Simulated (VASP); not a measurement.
# Which magnetic order does Co2CuS4 (Carrollite) take?

Wanted: the lowest of several collinear orders of Co2CuS4 (Carrollite). The start is a cell from a database of measured crystal structures.

Calculated with VASP 6.6.1; PBE, DFT+U (Co d 3.5 eV, Cu d 6 eV), spin-polarised, from parallel moments; plane waves and PAW (Co, Cu, S), in the first sound run; inputs show where later runs differ.

## (1) Set-up

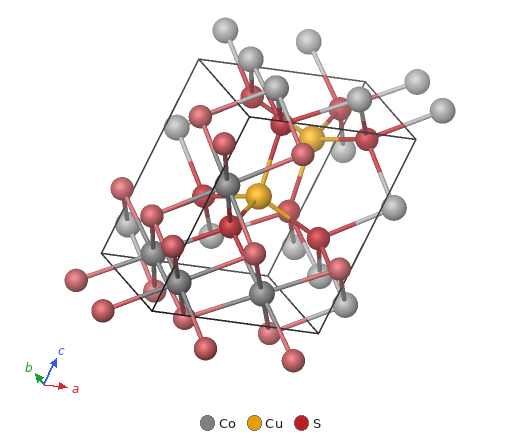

The starting structure, seen from a free direction (cobalt grey, copper orange, sulfur red). Some periodic images of atoms are drawn too.

Structure file:

```
Co Cu S
1.0
     0.00000    4.73200    4.73200
     4.73200    0.00000    4.73200
     4.73200    4.73200    0.00000
Co Cu S
4 2 8
Direct
  0.12500 0.12500 0.12500
  0.62500 0.12500 0.12500
  0.12500 0.12500 0.62500
  0.12500 0.62500 0.12500
  0.75000 0.75000 0.75000
  0.50000 0.50000 0.50000
  0.88200 0.88200 0.88200
  0.89600 0.36800 0.36800
  0.88200 0.88200 0.35400
  0.36800 0.89600 0.36800
  0.35400 0.88200 0.88200
  0.36800 0.36800 0.36800
  0.88200 0.35400 0.88200
  0.36800 0.36800 0.89600
```

## (2) Magnetic order, start order ferro

Each run starts from other signs of the moments at the same geometry and cutoff; gentle mixing helps it keep them. Any wave vector in a name is a fraction of the reciprocal vectors of the first cell as typed.

The input, INCAR:

```
SYSTEM = Co2CuS4
PREC = Normal
ENCUT = 360
EDIFF = 1E-06
NELM = 150
ISMEAR = -1
SIGMA = 0.1
LREAL = .FALSE.
ALGO = Normal
GGA = PE
NBANDS = 75
ISPIN = 2
MAGMOM = 3 3 3 3 1 1 0 0 0 0 0 0 0 0
LDAU = .TRUE.
LDAUTYPE = 2
LDAUL = 2 2 -1
LDAUU = 3.5 6 0
LDAUJ = 0 0 0
LDAUPRINT = 1
LASPH = .TRUE.
LMAXMIX = 4
LORBIT = 11
LWAVE = .FALSE.
LCHARG = .TRUE.
KPAR = 4
AMIX = 0.2
BMIX = 1E-04
AMIX_MAG = 0.8
BMIX_MAG = 1E-04
```

The input, POSCAR:

```
Co2CuS4
1.0
    0.0000000000      4.7320000000      4.7320000000
    4.7320000000      0.0000000000      4.7320000000
    4.7320000000      4.7320000000      0.0000000000
Co Cu S
4 2 8
Direct
    0.1250000000      0.1250000000      0.1250000000
    0.6250000000      0.1250000000      0.1250000000
    0.1250000000      0.1250000000      0.6250000000
    0.1250000000      0.6250000000      0.1250000000
    0.7500000000      0.7500000000      0.7500000000
    0.5000000000      0.5000000000      0.5000000000
    0.8820000000      0.8820000000      0.8820000000
    0.8960000000      0.3680000000      0.3680000000
    0.8820000000      0.8820000000      0.3540000000
    0.3680000000      0.8960000000      0.3680000000
    0.3540000000      0.8820000000      0.8820000000
    0.3680000000      0.3680000000      0.3680000000
    0.8820000000      0.3540000000      0.8820000000
    0.3680000000      0.3680000000      0.8960000000
```

The input, KPOINTS:

```
Automatic mesh
0
Gamma
4 4 4
0 0 0
```

The projector-augmented-wave data sets are Co, Cu and S (PBE family, release 64).

On the command line:

```console
mpirun -np 4 vasp_std
```

Output:

```text
[banner, memory and clock lines left out]
running    4 mpi-ranks, on    1 nodes
 distrk:  each k-point on    1 cores,    4 groups
 distr:  one band on    1 cores,    1 groups

 POSCAR found type information on POSCAR CoCuS
 POSCAR found :  3 types and      14 ions
 LDA part: xc-table for (Slater+PW92), standard interpolation
 POSCAR, INCAR and KPOINTS ok, starting setup
 FFT: planning ... GRIDC
 FFT: planning ... GRID_SOFT
 FFT: planning ... GRID
 WAVECAR not read
 entering main loop
       N       E                     dE             d eps       ncg     rms          rms(c)
DAV:   1     0.901515551152E+03    0.90152E+03   -0.34988E+04  2400   0.125E+03
DAV:   2     0.857251247097E+02   -0.81579E+03   -0.76686E+03  2427   0.340E+02
DAV:   3    -0.543510201178E+02   -0.14008E+03   -0.12572E+03  2629   0.151E+02
DAV:   4    -0.664701160038E+02   -0.12119E+02   -0.11890E+02  3048   0.476E+01
DAV:   5    -0.671377107267E+02   -0.66759E+00   -0.66627E+00  3656   0.122E+01    0.487E+01
DAV:   6    -0.644150383594E+02    0.27227E+01   -0.82821E+01  3490   0.119E+02    0.582E+01
DAV:   7    -0.549924378749E+02    0.94226E+01   -0.26356E+01  3511   0.115E+02    0.215E+01
DAV:   8    -0.559598269664E+02   -0.96739E+00   -0.53523E+00  3736   0.362E+01    0.173E+01
DAV:   9    -0.569154450397E+02   -0.95562E+00   -0.30766E+00  3761   0.228E+01    0.900E+00
DAV:  10    -0.577966831042E+02   -0.88124E+00   -0.20675E+00  3872   0.250E+01    0.614E+00
DAV:  11    -0.582012811694E+02   -0.40460E+00   -0.50101E-01  3765   0.109E+01    0.491E+00
DAV:  12    -0.586094333257E+02   -0.40815E+00   -0.29744E-01  4112   0.435E+00    0.412E+00
DAV:  13    -0.591734674242E+02   -0.56403E+00   -0.41998E-01  4316   0.947E+00    0.157E+00
DAV:  14    -0.593093985584E+02   -0.13593E+00   -0.35271E-01  4039   0.505E+00    0.123E+00
DAV:  15    -0.593382710094E+02   -0.28872E-01   -0.89032E-02  3706   0.366E+00    0.903E-01
DAV:  16    -0.593586736264E+02   -0.20403E-01   -0.20343E-02  4282   0.167E+00    0.439E-01
DAV:  17    -0.593668851782E+02   -0.82116E-02   -0.20960E-02  4138   0.137E+00    0.341E-01
DAV:  18    -0.593685942088E+02   -0.17090E-02   -0.91128E-03  3465   0.810E-01    0.172E-01
DAV:  19    -0.593690257598E+02   -0.43155E-03   -0.17341E-03  3041   0.417E-01    0.121E-01
DAV:  20    -0.593690549320E+02   -0.29172E-04   -0.32827E-04  3869   0.139E-01    0.937E-02
DAV:  21    -0.593691784750E+02   -0.12354E-03   -0.15199E-04  3564   0.145E-01    0.591E-02
DAV:  22    -0.593691998457E+02   -0.21371E-04   -0.68472E-05  3032   0.479E-02    0.236E-02
DAV:  23    -0.593692042414E+02   -0.43957E-05   -0.93795E-06  3034   0.416E-02    0.116E-02
DAV:  24    -0.593692084533E+02   -0.42119E-05   -0.82679E-06  2997   0.327E-02    0.853E-03
DAV:  25    -0.593692100448E+02   -0.15915E-05   -0.16381E-06  1571   0.164E-02    0.458E-03
DAV:  26    -0.593692109817E+02   -0.93693E-06   -0.30142E-06  2150   0.104E-02
   1 F= -.59369211E+02 E0= -.59277597E+02  d E =-.183228E+00  mag=     0.0002
```

It took 71 s on 4 MPI ranks of Intel Xeon Platinum 8259CL at 2.50GHz (Skylake/Cascade Lake), shared host; peak memory 1.1 GiB; 4.6 min of CPU time.

The logs omit lines about the potential files and the build; timing stands in the text.

From OUTCAR (step 2):

```text
ion  position               nearest neighbor table
   1  0.125  0.125  0.125-   8 2.30   9 2.30  10 2.30  11 2.30  13 2.30  14 2.30
   2  0.625  0.125  0.125-   9 2.30  10 2.30  13 2.30  14 2.30   7 2.30  12 2.30
   3  0.125  0.125  0.625-   8 2.30  10 2.30  11 2.30  13 2.30  12 2.30   7 2.30
   4  0.125  0.625  0.125-   8 2.30   9 2.30  11 2.30  14 2.30  12 2.30   7 2.30
   5  0.750  0.750  0.750-   7 2.16   9 2.16  11 2.16  13 2.16
   6  0.500  0.500  0.500-  12 2.16  10 2.16   8 2.16  14 2.16
   7  0.882  0.882  0.882-   5 2.16   3 2.30   4 2.30   2 2.30
   8  0.896  0.368  0.368-   6 2.16   4 2.30   3 2.30   1 2.30
   9  0.882  0.882  0.354-   5 2.16   4 2.30   2 2.30   1 2.30
  10  0.368  0.896  0.368-   6 2.16   3 2.30   2 2.30   1 2.30
  11  0.354  0.882  0.882-   5 2.16   4 2.30   3 2.30   1 2.30
  12  0.368  0.368  0.368-   6 2.16   3 2.30   4 2.30   2 2.30
  13  0.882  0.354  0.882-   5 2.16   3 2.30   2 2.30   1 2.30
  14  0.368  0.368  0.896-   6 2.16   4 2.30   2 2.30   1 2.30

  LATTYP: Found a face centered cubic cell.
 ALAT       =     9.4640000000

 Subroutine GETGRP returns: Found 48 space group operations
 (whereof 24 operations were pure point group operations)

The static configuration has the point symmetry T_d .
 The point group associated with its full space group is O_h .

 Found      8 irreducible k-points:

   k-points           NKPTS =      8   k-points in BZ     NKDIM =      8   number of bands    NBANDS=     75

   dimension x,y,z NGX =    32 NGY =   32 NGZ =   32
   dimension x,y,z NGXF=    64 NGYF=   64 NGZF=   64

   ENCUT  =  360.0 eV  26.46 Ry    5.14 a.u.  10.35 10.35 10.35*2*pi/ulx,y,z

   NELECT =     106.0000    total number of electrons

 k-points in reciprocal lattice and weights: Automatic mesh
   0.00000000  0.00000000  0.00000000       0.016
   0.25000000  0.00000000  0.00000000       0.125
   0.50000000  0.00000000  0.00000000       0.062
   0.25000000  0.25000000  0.00000000       0.094
   0.50000000  0.25000000  0.00000000       0.375
  -0.25000000  0.25000000  0.00000000       0.188
   0.50000000  0.50000000  0.00000000       0.047
  -0.25000000  0.50000000  0.25000000       0.094

atom =   1  type =  1  l = 2

 onsite density matrix

spin component  1

  0.9228 -0.0002 -0.0140 -0.0002 -0.0000
 -0.0002  0.9228  0.0070 -0.0002 -0.0121
 -0.0140  0.0070  0.4733  0.0070  0.0000
 -0.0002 -0.0002  0.0070  0.9228  0.0121
 -0.0000 -0.0121  0.0000  0.0121  0.4733

spin component  2

  0.9228 -0.0003 -0.0139 -0.0003 -0.0000
 -0.0003  0.9228  0.0070 -0.0003 -0.0120
 -0.0139  0.0070  0.4730  0.0070  0.0000
 -0.0003 -0.0003  0.0070  0.9228  0.0120
 -0.0000 -0.0120  0.0000  0.0120  0.4730

 occupancies and eigenvectors

  o =  0.4723  v =  0.0000  0.0000  0.0000  0.0000  0.0000 -0.0308  0.0163 -0.9987  0.0145  0.0340      0.0000  0.0000  0.0000  0.0000  0.0000  0.0000  0.0000  0.0000  0.0000  0.0000
  o =  0.4723  v =  0.0000  0.0000  0.0000  0.0000  0.0000 -0.0011 -0.0262 -0.0340  0.0272 -0.9987      0.0000  0.0000  0.0000  0.0000  0.0000  0.0000  0.0000  0.0000  0.0000  0.0000
  o =  0.4726  v = -0.0310  0.0175 -0.9965  0.0135  0.0744  0.0000  0.0000  0.0000  0.0000  0.0000      0.0000  0.0000  0.0000  0.0000  0.0000  0.0000  0.0000  0.0000  0.0000  0.0000
  o =  0.4726  v =  0.0023  0.0257  0.0744 -0.0280  0.9965  0.0000  0.0000  0.0000  0.0000  0.0000      0.0000  0.0000  0.0000  0.0000  0.0000  0.0000  0.0000  0.0000  0.0000  0.0000
  o =  0.9223  v =  0.0000  0.0000  0.0000  0.0000  0.0000  0.5774  0.5774 -0.0000  0.5774  0.0000      0.0000  0.0000  0.0000  0.0000  0.0000  0.0000  0.0000  0.0000  0.0000  0.0000
  o =  0.9223  v =  0.5774  0.5774 -0.0000  0.5774  0.0000  0.0000  0.0000  0.0000  0.0000  0.0000      0.0000  0.0000  0.0000  0.0000  0.0000  0.0000  0.0000  0.0000  0.0000  0.0000
  o =  0.9237  v = -0.7186  0.0247  0.0335  0.6939  0.0180  0.0000  0.0000  0.0000  0.0000  0.0000      0.0000  0.0000  0.0000  0.0000  0.0000  0.0000  0.0000  0.0000  0.0000  0.0000
  o =  0.9237  v = -0.3864  0.8155  0.0180 -0.4291 -0.0335  0.0000  0.0000  0.0000  0.0000  0.0000      0.0000  0.0000  0.0000  0.0000  0.0000  0.0000  0.0000  0.0000  0.0000  0.0000
  o =  0.9237  v =  0.0000  0.0000  0.0000  0.0000  0.0000 -0.7955  0.2407  0.0368  0.5548  0.0084      0.0000  0.0000  0.0000  0.0000  0.0000  0.0000  0.0000  0.0000  0.0000  0.0000
  o =  0.9237  v =  0.0000  0.0000  0.0000  0.0000  0.0000 -0.1814  0.7796  0.0084 -0.5982 -0.0368      0.0000  0.0000  0.0000  0.0000  0.0000  0.0000  0.0000  0.0000  0.0000  0.0000

atom =   2  type =  1  l = 2

 onsite density matrix

spin component  1

  0.9228  0.0002  0.0140 -0.0002  0.0000
  0.0002  0.9228  0.0070  0.0002 -0.0121
  0.0140  0.0070  0.4733 -0.0070 -0.0000
 -0.0002  0.0002 -0.0070  0.9228 -0.0121
  0.0000 -0.0121 -0.0000 -0.0121  0.4733

spin component  2

  0.9228  0.0003  0.0139 -0.0003  0.0000
  0.0003  0.9228  0.0070  0.0003 -0.0120
  0.0139  0.0070  0.4730 -0.0070 -0.0000
 -0.0003  0.0003 -0.0070  0.9228 -0.0120
  0.0000 -0.0120 -0.0000 -0.0120  0.4730

 occupancies and eigenvectors

  o =  0.4723  v =  0.0000  0.0000  0.0000  0.0000  0.0000 -0.0004  0.0265  0.0116  0.0269  0.9992      0.0000  0.0000  0.0000  0.0000  0.0000  0.0000  0.0000  0.0000  0.0000  0.0000
  o =  0.4723  v =  0.0000  0.0000  0.0000  0.0000  0.0000 -0.0308 -0.0157  0.9992  0.0151 -0.0116      0.0000  0.0000  0.0000  0.0000  0.0000  0.0000  0.0000  0.0000  0.0000  0.0000
  o =  0.4726  v = -0.0006  0.0266  0.0194  0.0272  0.9991  0.0000  0.0000  0.0000  0.0000  0.0000      0.0000  0.0000  0.0000  0.0000  0.0000  0.0000  0.0000  0.0000  0.0000  0.0000
  o =  0.4726  v = -0.0310 -0.0160  0.9991  0.0150 -0.0194  0.0000  0.0000  0.0000  0.0000  0.0000      0.0000  0.0000  0.0000  0.0000  0.0000  0.0000  0.0000  0.0000  0.0000  0.0000
  o =  0.9223  v =  0.0000  0.0000  0.0000  0.0000  0.0000  0.5774 -0.5774 -0.0000  0.5774  0.0000      0.0000  0.0000  0.0000  0.0000  0.0000  0.0000  0.0000  0.0000  0.0000  0.0000
  o =  0.9223  v =  0.5774 -0.5774 -0.0000  0.5774  0.0000  0.0000  0.0000  0.0000  0.0000  0.0000      0.0000  0.0000  0.0000  0.0000  0.0000  0.0000  0.0000  0.0000  0.0000  0.0000
  o =  0.9237  v =  0.2931 -0.5129  0.0137 -0.8060  0.0355  0.0000  0.0000  0.0000  0.0000  0.0000      0.0000  0.0000  0.0000  0.0000  0.0000  0.0000  0.0000  0.0000  0.0000  0.0000
  o =  0.9237  v = -0.7615 -0.6345 -0.0355  0.1269  0.0137  0.0000  0.0000  0.0000  0.0000  0.0000      0.0000  0.0000  0.0000  0.0000  0.0000  0.0000  0.0000  0.0000  0.0000  0.0000
[...]
o =  0.9362  v =  0.0000  0.0000  0.0000  0.0000  0.0000  1.0000  0.0000  0.0000  0.0000  0.0000      0.0000  0.0000  0.0000  0.0000  0.0000  0.0000  0.0000  0.0000  0.0000  0.0000
  o =  0.9362  v =  0.0000  0.0000  0.0000  0.0000  0.0000  0.0000  0.7206  0.0000  0.6934  0.0000      0.0000  0.0000  0.0000  0.0000  0.0000  0.0000  0.0000  0.0000  0.0000  0.0000
  o =  0.9460  v =  0.0000  0.0000  0.0272  0.0000  0.9996  0.0000  0.0000  0.0000  0.0000  0.0000      0.0000  0.0000  0.0000  0.0000  0.0000  0.0000  0.0000  0.0000  0.0000  0.0000
  o =  0.9460  v =  0.0000 -0.0000 -0.9996 -0.0000  0.0272  0.0000  0.0000  0.0000  0.0000  0.0000      0.0000  0.0000  0.0000  0.0000  0.0000  0.0000  0.0000  0.0000  0.0000  0.0000
  o =  0.9460  v =  0.0000  0.0000  0.0000  0.0000  0.0000  0.0000 -0.0000 -0.1796  0.0000  0.9837      0.0000  0.0000  0.0000  0.0000  0.0000  0.0000  0.0000  0.0000  0.0000  0.0000
  o =  0.9460  v =  0.0000  0.0000  0.0000  0.0000  0.0000  0.0000  0.0000 -0.9837 -0.0000 -0.1796      0.0000  0.0000  0.0000  0.0000  0.0000  0.0000  0.0000  0.0000  0.0000  0.0000

 average (electrostatic) potential at core
       1 -81.4519       2 -81.4520       3 -81.4520       4 -81.4520       5 -63.4107
       6 -63.4107       7 -85.2289       8 -85.2289       9 -85.2289      10 -85.2289
      11 -85.2289      12 -85.2289      13 -85.2289      14 -85.2289

 E-fermi :   6.3748

 spin component 1
 k-point     1 :       0.0000    0.0000    0.0000
  band No.  band energies     occupation
    ...
     47       4.8600      1.00000
     48       4.8600      1.00000
     49       5.0267      1.00000
     50       5.0267      1.00000
     51       5.0267      1.00000
     52       6.9513      0.00313
     53       6.9513      0.00313
     54       6.9513      0.00313
     55       8.7245      0.00000
     56       8.7245      0.00000
    ...

 k-point     2 :       0.2500    0.0000    0.0000
  band No.  band energies     occupation
    ...
     48       4.9883      1.00000
     49       5.0965      1.00000
     50       5.2187      0.99999
     51       5.2187      0.99999
     52       6.1909      0.86289
     53       6.7768      0.01765
     54       6.7768      0.01765
     55       8.2905      0.00000
     56       8.2906      0.00000
     57       8.2979      0.00000
    ...

 k-point     3 :       0.5000    0.0000    0.0000
  band No.  band energies     occupation
    ...
     50       5.5792      0.99965
     51       5.8163      0.99626
     52       5.8163      0.99626
     53       6.2419      0.79069
     54       6.2419      0.79067
     55       7.8539      0.00000
     56       8.0168      0.00000
     57       8.0168      0.00000
     58       8.1385      0.00000
     59       8.2449      0.00000
    ...

 k-point     4 :       0.2500    0.2500    0.0000
  band No.  band energies     occupation
    ...
     48       5.0800      1.00000
     49       5.2608      0.99999
     50       5.2608      0.99999
     51       5.4003      0.99994
     52       5.9664      0.98345
     53       6.7155      0.03209
     54       6.7155      0.03209
     55       7.9987      0.00000
     56       7.9987      0.00000
     57       8.0056      0.00000
    ...

 k-point     5 :       0.5000    0.2500    0.0000
  band No.  band energies     occupation
    ...
     50       5.4987      0.99984
     51       5.6751      0.99909
     52       5.7142      0.99865
     53       6.2481      0.78028
     54       6.3560      0.54701
     55       7.5962      0.00000
     56       7.6635      0.00000
     57       7.8266      0.00000
     58       8.2178      0.00000
     59       8.2659      0.00000
    ...

 k-point     6 :      -0.2500    0.2500    0.0000
  band No.  band energies     occupation
    ...
     49       5.3864      0.99995
     50       5.3872      0.99995
     51       5.5896      0.99961
     52       5.6349      0.99939
     53       6.2886      0.70322
     54       6.5286      0.17691
     55       7.9298      0.00000
     56       8.0186      0.00000
     57       8.0299      0.00000
     58       8.0537      0.00000
    ...

  Total       -1.1951020     -1.1951020     -1.1951020      0.0000000      0.0000000      0.0000000
  in kB       -9.0354828     -9.0354828     -9.0354828      0.0000000      0.0000000      0.0000000
  external PRESSURE =      -9.0354828 kB  Pullay stress =       0.0000000 kB

  energy-cutoff  :      360.00
  volume of cell :      211.92
      direct lattice vectors                 reciprocal lattice vectors
     0.000000000  4.732000000  4.732000000    -0.105663567  0.105663567  0.105663567
     4.732000000  0.000000000  4.732000000     0.105663567 -0.105663567  0.105663567
     4.732000000  4.732000000  0.000000000     0.105663567  0.105663567 -0.105663567

 POSITION                                       TOTAL-FORCE (eV/Angst)
 -----------------------------------------------------------------------------------
      1.18300      1.18300      1.18300        -0.000000     -0.000000     -0.000000
      1.18300      3.54900      3.54900        -0.000000     -0.000000     -0.000000
      3.54900      3.54900      1.18300        -0.000000     -0.000000     -0.000000
      3.54900      1.18300      3.54900        -0.000000     -0.000000     -0.000000
      7.09800      7.09800      7.09800        -0.000000     -0.000000     -0.000000
      4.73200      4.73200      4.73200        -0.000000     -0.000000     -0.000000
      8.34725      8.34725      8.34725         0.940000      0.940000      0.940000
      3.48275      5.98125      5.98125        -0.940000      0.940000      0.940000
      5.84875      5.84875      8.34725        -0.940000     -0.940000      0.940000
      5.98125      3.48275      5.98125         0.940000     -0.940000      0.940000
      8.34725      5.84875      5.84875         0.940000     -0.940000     -0.940000
      3.48275      3.48275      3.48275        -0.940000     -0.940000     -0.940000
      5.84875      8.34725      5.84875        -0.940000      0.940000     -0.940000
      5.98125      5.98125      3.48275         0.940000      0.940000     -0.940000
 -----------------------------------------------------------------------------------
    total drift:                                0.000000      0.000000      0.000000

  FREE ENERGIE OF THE ION-ELECTRON SYSTEM (eV)
  ---------------------------------------------------
  free  energy   TOTEN  =       -59.3692109817 eV

  energy  without entropy=      -59.1859829151  energy(sigma->0) =      -59.27759695

 total charge
# of ion       s       p       d       tot
------------------------------------------
    1        0.409   0.527   7.398   8.334
    2        0.409   0.527   7.398   8.334
    3        0.409   0.527   7.398   8.334
    4        0.409   0.527   7.398   8.334
    5        0.443   0.514   9.376  10.333
    6        0.443   0.514   9.376  10.333
    7        1.341   2.337   0.000   3.677
    8        1.341   2.337   0.000   3.677
    9        1.341   2.337   0.000   3.677
   10        1.341   2.337   0.000   3.677
   11        1.341   2.337   0.000   3.677
   12        1.341   2.337   0.000   3.677
   13        1.341   2.337   0.000   3.677
   14        1.341   2.337   0.000   3.677
--------------------------------------------------
tot         13.249  21.829  48.344  83.423

 magnetization (x)
# of ion       s       p       d       tot
------------------------------------------
    1        0.000   0.000   0.000   0.000
    2        0.000   0.000   0.000   0.000
    3        0.000   0.000   0.000   0.000
    4        0.000   0.000   0.000   0.000
    5       -0.000  -0.000  -0.000  -0.000
    6       -0.000  -0.000  -0.000  -0.000
    7       -0.000  -0.000   0.000  -0.000
    8       -0.000  -0.000   0.000  -0.000
    9       -0.000  -0.000   0.000  -0.000
   10       -0.000  -0.000   0.000  -0.000
   11       -0.000  -0.000   0.000  -0.000
   12       -0.000  -0.000   0.000  -0.000
   13       -0.000  -0.000   0.000  -0.000
   14       -0.000  -0.000   0.000  -0.000
--------------------------------------------------
tot         -0.000  -0.001   0.002   0.000

[... 6 further parts left out ...]
```

The k-mesh is coarse for a metal.

Numbers from this step:

```
electronic cycles       : 26
electrons               : 106
free energy (TOTEN)     : -59.3692 eV
energy at zero smearing : -59.2776 eV
Fermi energy            : 6.375 eV
metallic                : yes
```

The spin moment in the PAW sphere vanishes on all atoms.

(Continued in part 2 of 3.)

[Lines on the potential files, build, host, timing and source positions are cut from VASP's logs without a mark.]

[Logs are printed without paths, hosts, clocks, repeated set-up lines and the standing remarks that a program may print on its own settings, such as how far it seeks lower states.]

[Hosts, paths, dates, database ids (printed as entryN), source tags and the programs' standing remarks are cut or masked in the printed files.]

[Runs that stopped without an error message from VASP are left out.]

[In band tables of VASP the shares of atoms and orbitals are scaled to a sum of 1 inside the atoms' spheres.]
